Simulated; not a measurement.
Run report: Sr3Ti2O7, single-point calculation

- system: Sr3Ti2O7 (12 atoms in the cell)
- method: DFT PBE, scalar-relativistic, plane waves, PAW, no spin polarisation

The structure derives from an entry of the Crystallography Open Database. Figures and captions count atoms from 1; the log counts them from 0 in places.

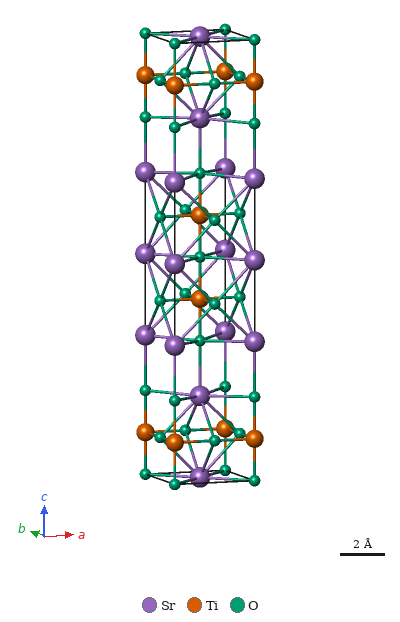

*The structure (ball-and-stick view of the cell 2 times as large as that of the calculation, set on its symmetry axes, seen slightly off an axis).*

### The input
```yaml
crystal:
  lattice:
    - [-1.9495, 1.9495, 10.199995]
    - [1.9495, -1.9495, 10.199995]
    - [1.9495, 1.9495, -10.199995]
  atoms:
    - { symbol: Sr, position: [0.5, 0.5, 0.0] }
    - { symbol: Sr, position: [0.315, 0.315, 0.0] }
    - { symbol: Sr, position: [0.685, 0.685, 0.0] }
    - { symbol: Ti, position: [0.095, 0.095, 0.0] }
    - { symbol: Ti, position: [0.905, 0.905, 0.0] }
    - { symbol: O, position: [0.0, 0.0, 0.0] }
    - { symbol: O, position: [0.19, 0.19, 0.0] }
    - { symbol: O, position: [0.81, 0.81, 0.0] }
    - { symbol: O, position: [0.595, 0.095, 0.5] }
    - { symbol: O, position: [0.095, 0.595, 0.5] }
    - { symbol: O, position: [0.405, 0.905, 0.5] }
    - { symbol: O, position: [0.905, 0.405, 0.5] }
basis:
  ecutwfc: 420
kpoints:
  mp_grid: { grid: [6, 6, 6] }
hamiltonian:
  xc: pbe
scf:
  occupations: { method: gaussian, width: 0.1 }
output:
  forces: true
  stress: true
  eigenvalues: true
```

Run on 4 threads of Intel Xeon @ 2.50GHz (Skylake/Cascade Lake), 189 GiB of memory available, shared host.

Command:
```bash
dft run input.yaml --threads 4 --pin off --max-ram 10240MiB --backend cpu --events-out ev --progress --plain --runs-dir out
```

### Log
```
basis.fft_grid_basis auto: the FFT boxes are laid along the combinations [[1, 0, 1], [0, 1, 1], [0, 0, 1]] of the cell's own vectors, 3.899, 3.899 and 10.566 Å long. The dense box has 27×27×72 points. Along the cell's own vectors, as sized, it would have 72×72×72, 7.11 times as many. Of the 16 symmetry operations that the crystal satisfies within crystal.symmetry.tolerance (time reversal apart; of a slab, those that keep its plane) the dense box along the cell's own vectors carries 16, and the one as laid loses 12 of those. basis.fft_grid_basis: typed keeps the cell's own vectors: state it where this run's energies or levels are differenced outside the engine with another run's, or held beside a run that keeps those vectors.
Engine: dft, x86_64-unknown-linux-gnu
Pseudopotentials: kind: paw
Pseudopotential: Sr, paw, valence charge 10, recommended cutoff 420 eV (normal), Sr.paw
Pseudopotential: Ti, paw, valence charge 12, recommended cutoff 420 eV (normal), Ti.paw
Pseudopotential: O, paw, valence charge 6, recommended cutoff 420 eV (normal), O.paw
Functional definition: PBE
  parameter kappa = 0.804
  parameter beta = 0.06672455060314922
  exchange = pbe_x(kappa = kappa, mu = beta*pi^2/3)
  correlation = pbe_c(beta = beta)
Crystal: 12 atoms, lattice volume = 155.062 Å³
Basis set: ecut = 420 eV, 3055 PW (Γ), FFT grids on a1+a3, a2+a3, a3, exchange–correlation on 54×54×144 points (8 copies of the dense FFT grid, shifted against one another)
Bands: 60, of which v1, the nominal top of the filled ones, is band 48 counted from 1 (47 counted from 0)
Symmetry: 16 space group operations
Space group: I4/mmm (ITA 139), of the structure as read, at distance tolerance 5.4e-5 Å
k-points: 30 of 216
Non-local potential: Sr, projectors of the file, l = 0: 3, l = 1: 2, l = 2: 2
Non-local potential: Ti, projectors of the file, l = 0: 3, l = 1: 2, l = 2: 3, l = 3: 1
Non-local potential: O, projectors of the file, l = 0: 2, l = 1: 2, l = 2: 1
PAW form: soft (Blöchl's): semilocal exchange-correlation on the pseudo side does not see the compensation charge
PAW one-centre angular grid: Sr, 110 points (default); XC on 64 Gauss nodes
PAW one-centre angular grid: Ti, 590 points (default); XC on 64 Gauss nodes
PAW one-centre angular grid: O, 110 points (default); XC on 64 Gauss nodes
Initial density: superposition of atomic densities (neutral atoms: chi_scale 0, normalization atom), corrected by the library's trained network
Initial wavefunctions: pseudopotential atomic-orbital guess
Functional: x = pbe(κ = 0.804, μ = 0.2195149727645171), c = pbe(β = 0.06672455060314922)
SCF iter   1: F=—  HF=-19623.702196 eV  |F-HF|=—  |Δ(HF+E_count)|=         —  Δρ=1.68e-3  dr2=2.21e-3  ethr=1.77e-3  ⟨swp⟩=8.9  Hψ=8825  notcnv=0
preconditioner: auto → Resta (q_TF=auto, 2.519 Å⁻¹)  ε∞=5.0  [insulator: Δε(μ)=2.059 eV  Ē_g=12.784 eV  σ=0.100 eV  W_gap=1.00  n_scr=44 (ndim 8)  ℏωp=25.7 eV  f_vac=0.016  D(μ)=0.00/eV (n_scr^D=0)  ε∞_Penn≈5.0]
SCF iter   2: F=—  HF=-19623.703447 eV  |F-HF|=—  |Δ(HF+E_count)|=   1.25e-3  Δρ=9.09e-4  dr2=9.49e-4  ethr=2.30e-6  ⟨swp⟩=2.9  Hψ=3786  notcnv=0  defer=2
SCF iter   3: F=—  HF=-19623.703625 eV  |F-HF|=—  |Δ(HF+E_count)|=   1.78e-4  Δρ=4.68e-4  dr2=1.97e-4  ethr=9.89e-7  ⟨swp⟩=2.0  Hψ=2212  notcnv=0
automatic band count: iteration 3 solves 55 bands in place of 60: the levels show a gap, and the empty bands left out lie too high to hold charge; the band table lists the bands solved (type scf.n_extra_bands for more)
SCF iter   4: F=—  HF=-19623.703758 eV  |F-HF|=—  |Δ(HF+E_count)|=   1.33e-4  Δρ=2.03e-4  dr2=4.33e-5  ethr=2.06e-7  ⟨swp⟩=2.0  Hψ=2640  notcnv=0
SCF iter   5: F=—  HF=-19623.703499 eV  |F-HF|=—  |Δ(HF+E_count)|=   2.59e-4  Δρ=5.76e-5  dr2=6.13e-6  ethr=4.51e-8  ⟨swp⟩=2.0  Hψ=2747  notcnv=0
SCF iter   6: F=—  HF=-19623.703501 eV  |F-HF|=—  |Δ(HF+E_count)|=   1.59e-6  Δρ=3.85e-5  dr2=2.12e-6  ethr=6.39e-9  ⟨swp⟩=2.0  Hψ=2216  notcnv=0
SCF iter   7: F=—  HF=-19623.703501 eV  |F-HF|=—  |Δ(HF+E_count)|=   3.91e-7  Δρ=9.76e-6  dr2=1.78e-7  ethr=2.21e-9  ⟨swp⟩=2.0  Hψ=2589  notcnv=0
SCF iter   8: F=-19623.703501 eV  HF=-19623.703501 eV  |F-HF|=1.23e-8  |Δ(HF+E_count)|=   2.23e-7  Δρ=4.09e-6  dr2=3.10e-8  ethr=1.04e-10  ⟨swp⟩=9.7  Hψ=6701  notcnv=0
SCF 1 converged in 8 iterations: F = -19623.703501 eV  dr2 = 3.10e-8
  greatest PAW one-centre occupation: 0.999 electrons in one spin orbital (limit 2), on the Ti atom at site 4 (counted from 0), in its partial waves of l = 0
SCF converged after 8 iterations
Free energy (F): -19623.703501 eV
Harris-Foulkes:  -19623.703501 eV  (|F-HF|=1.23e-8)
Internal energy: -19623.703501 eV  (E = F + TS)
E sigma→0 (E₀):  -19623.703501 eV
Fermi energy:    10.403966 eV
--- Per-component energies (eV) ---
  E_band       = -490.414313
  E_kinetic    = 2521.418310
  E_local      = -6604.128659  (includes V_loc(G=0)·N_el)
  E_nonlocal   = 946.129340
  E_hartree    = 2377.925497
  E_xc         = -1243.006520
  E_vxc        = -1404.622581  (∫ρ·V_xc dr)
  E_paw        = -11280.212460  (= ΣΔE_a)
  E_vpaw       = -705.076535  (= ΣTr[D̂ρ^β])
  E_aug_tail   = 0.017567  (compensation charges beyond the density's cutoff)
  E_ewald      = -6341.846575
  E_smearing   = -0.000000  (= −TS)
  E_closure    = -0.000000  (closes the sum)
  Σ components = -19623.703501   (vs F -19623.703501, Δ=0.00e0)
--- Forces (eV/Å), atoms counted from 1 ---
  atom   1  Sr    -0.00000000    -0.00000000    -0.00000000
  atom   2  Sr     0.00000000     0.00000000     0.28296180
  atom   3  Sr     0.00000000     0.00000000    -0.28296180
  atom   4  Ti     0.00000000    -0.00000000     0.58822427
  atom   5  Ti    -0.00000000     0.00000000    -0.58822427
  atom   6  O      0.00000000     0.00000000     0.00000000
  atom   7  O      0.00000000     0.00000000     1.06305297
  atom   8  O     -0.00000000     0.00000000    -1.06305297
  atom   9  O     -0.00000000    -0.00000000    -0.11824466
  atom  10  O      0.00000000     0.00000000    -0.11824466
  atom  11  O      0.00000000     0.00000000     0.11824466
  atom  12  O     -0.00000000     0.00000000     0.11824466
  max |Σ_I F_I| component: 2.22e-16 eV/Å
--- Stress (GPa, compression-positive) ---
        3.805062      -0.000000       0.000000
       -0.000000       3.805062      -0.000000
        0.000000      -0.000000       5.703768
  P = ⅓ Tr σ = 4.4380 GPa (44.380 kbar)
--- Band table (eV; the first three rows and the last of 30) ---
  k-point 0: bands = ["-46.7582", "-46.7575", "-23.3719", "-23.3214", "-23.2423", "-23.0508", "-23.0508", "-23.0491", "-23.0491", "-23.0045", "-23.0035", "-8.2121", "-8.0178", "-7.0144", "-6.9936", "-6.9930", "-6.4656", "-6.4104", "-5.3853", "-5.3853", "-5.2658", "-5.2658", "-5.1816", "-5.1816", "-5.0857", "-4.9496", "-4.7132", "5.8225", "6.6212", "6.6212", "6.6212", "6.6212", "6.8464", "6.9426", "7.4681", "7.4681", "7.5558", "7.5750", "7.9513", "8.0276", "8.0276", "8.3989", "8.3989", "8.8538", "8.8538", "9.0925", "9.1129", "9.1129", "11.4364", "11.5285", "11.9629", "11.9629", "13.1057", "13.1057", "13.9224"]
  k-point 1: bands = ["-46.7576", "-46.7568", "-23.3568", "-23.3190", "-23.2344", "-23.0688", "-23.0670", "-23.0602", "-23.0501", "-23.0176", "-23.0070", "-7.9709", "-7.8844", "-7.0428", "-7.0396", "-6.9685", "-6.6732", "-6.5837", "-5.3924", "-5.2845", "-5.2448", "-5.1583", "-5.1451", "-5.0537", "-5.0116", "-4.8043", "-4.7205", "5.7832", "5.8872", "6.1733", "6.2972", "6.4278", "6.5301", "6.6372", "6.6841", "7.0592", "7.1902", "7.4145", "7.4630", "8.0697", "8.2470", "8.3151", "8.3674", "8.4554", "8.5340", "8.6117", "8.7124", "9.0631", "12.2517", "12.3139", "12.3389", "12.3987", "13.1291", "13.2108", "14.5331"]
  k-point 2: bands = ["-46.7562", "-46.7555", "-23.3215", "-23.3063", "-23.1992", "-23.1046", "-23.1025", "-23.0928", "-23.0726", "-23.0458", "-23.0118", "-7.5735", "-7.4068", "-7.0810", "-6.9261", "-6.8816", "-6.6972", "-6.5124", "-5.4231", "-5.4219", "-5.3891", "-5.3114", "-5.1018", "-5.0164", "-4.9715", "-4.8122", "-4.7967", "5.2292", "5.4285", "5.6927", "5.7251", "5.7523", "5.8280", "5.8474", "5.9555", "6.0752", "6.3968", "6.6108", "7.3622", "7.8437", "8.0818", "8.2913", "8.4601", "8.7945", "8.8283", "8.8752", "8.8754", "9.2417", "13.0843", "13.1542", "13.3948", "13.4754", "13.5140", "13.6569", "15.0700"]
  k-point 29: bands = ["-46.7582", "-46.7575", "-23.3701", "-23.3238", "-23.2418", "-23.0508", "-23.0508", "-23.0491", "-23.0491", "-23.0047", "-23.0031", "-8.1781", "-8.0750", "-7.0145", "-6.9936", "-6.8514", "-6.6607", "-6.3227", "-5.3880", "-5.3880", "-5.2584", "-5.2584", "-5.2046", "-5.1864", "-5.1864", "-4.8581", "-4.6946", "5.7300", "6.5977", "6.5977", "6.6337", "6.6337", "6.6897", "7.1052", "7.5002", "7.5002", "7.5552", "7.9770", "8.0455", "8.1714", "8.1714", "8.2269", "8.2269", "8.6019", "8.8317", "8.8317", "9.1044", "9.1044", "11.4399", "11.5247", "12.1523", "12.1523", "12.9375", "12.9375", "13.8233"]
```

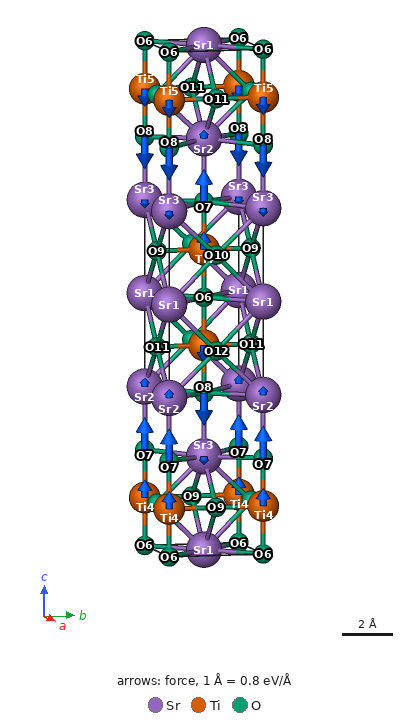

*Forces on the atoms as blue arrows (ball-and-stick view of the cell 2 times as large as that of the calculation, set on its symmetry axes, seen slightly off an axis; atoms are numbered from 1 in the order of the input).*

The largest act on O7, O8 (1.06 eV/Å); Ti4, Ti5 (0.59 eV/Å). The geometry is not a stationary point of this energy.

### Key numbers

- outcome: converged
- space group (tolerance 0.01 Å): I4/mmm (139)
- electrons treated: 96
- free energy: −19623.7035 eV
- Fermi energy: 10.404 eV
- gap on the k-point mesh: 2.06 eV
- pressure: 4.44 GPa
- largest force (length of the vector): 1.063 eV/Å
- wall time: 11 s (CPU time 40 s)
- peak memory: 0.68 GiB
